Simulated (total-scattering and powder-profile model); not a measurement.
# Fe₃PO₇: G(r) from the crystal structure

Grattarolaite (Fe₃PO₇) in the trigonal space group R3m, with a = 8.006 Å and c = 6.863 Å. The reduced pair distribution function G(r) below was computed from this structure for X-rays, with data up to Q = 27 Å⁻¹.

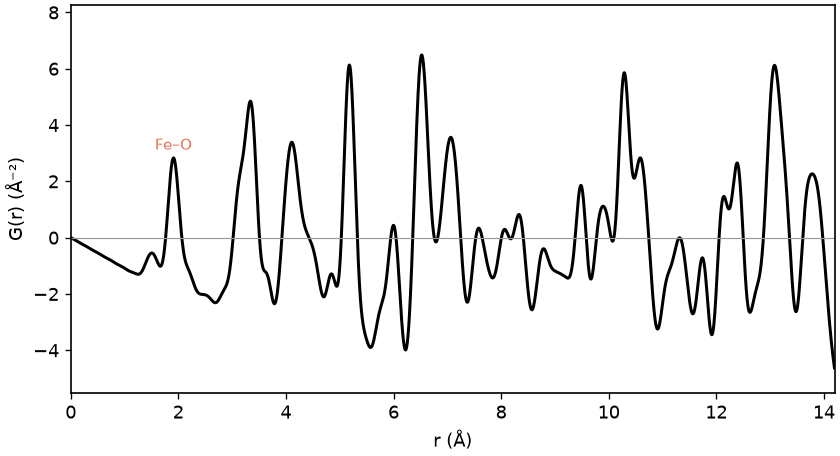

P–O pairs make the first peak, at 1.51 Å. In the structure P has four O neighbours at 1.50 to 1.57 Å. Next come Fe–O pairs at 1.91 Å. Below the first distance there are no pairs, so G(r) falls along −4πρ₀r, here with ρ₀ = 0.087 atoms/Å³. With X-rays a pair counts by the product of its electrons: Fe–Fe weighs 11 times as much as O–O.

| pair | distance (Å) | neighbours per first atom |
| --- | --- | --- |
| P–O | 1.50 to 1.57 | 4 |
| Fe–O | 1.91 | 4 |
| Fe–O | 2.19 | 1 |
| O–O | 2.48 | 1.7 |
| O–O | 2.63 | 0.9 |
| O–O | 2.83 to 3.02 | 6 |
| Fe–Fe | 3.13 | 2 |
